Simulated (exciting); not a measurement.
# X-ray absorption near the Ca K edge of CsCaF₃ from the Bethe–Salpeter equation

CsCaF₃ in the cubic space group Pm3̄m, with a = 4.521 Å. The absorbing Ca atom has six F at 2.26 Å as nearest neighbours. The Ca K edge comes from the Bethe–Salpeter equation on LDA bands in exciting, an all-electron program, with 49 empty bands on 3 × 3 × 3 k-points and a Lorentzian half width of 0.45 eV. One curve leaves out the interaction between the excited electron and the core hole.

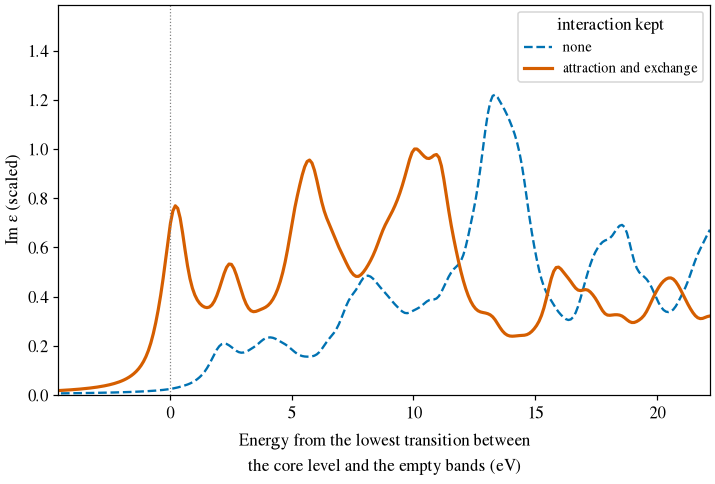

Of the absorption drawn, the part below 3 eV rises from 4 to 17 %: the attraction between the electron and the hole moves weight down. The first bright line lies 0.5 eV below the plot's zero: there the electron is bound to the core hole, though the broadening merges the line with its neighbours. On 27 k-points such energies aren't converged. Fine structure above the first lines is partly a ripple of the mesh. Absolute edge energies aren't given, since Kohn–Sham levels miss them by far. The cell is a computed one, so distances may differ a little from measured ones.

Measured cost of this study's runs, whether or not they are used above (exciting, LDA, LAPW, CsCaF3, 5 atoms, k-mesh 3×3×3), on shared hosts:

| run | empty bands | hardware | runs | wall time |
| --- | --- | --- | --- | --- |
| SCF | – | 4 MPI ranks of Arm Neoverse V2 | 2 | 38 to 39 s each |
| core-level BSE | 49 | 4 MPI ranks of Arm Neoverse V2 | 1 | 12 min |
| independent-particle core spectrum, from stored matrix elements | 49 | 4 threads of Arm Neoverse V2 | 1 | 3 s |

Each time is that of one step. Some steps read the files of earlier runs, which need not all be listed here.
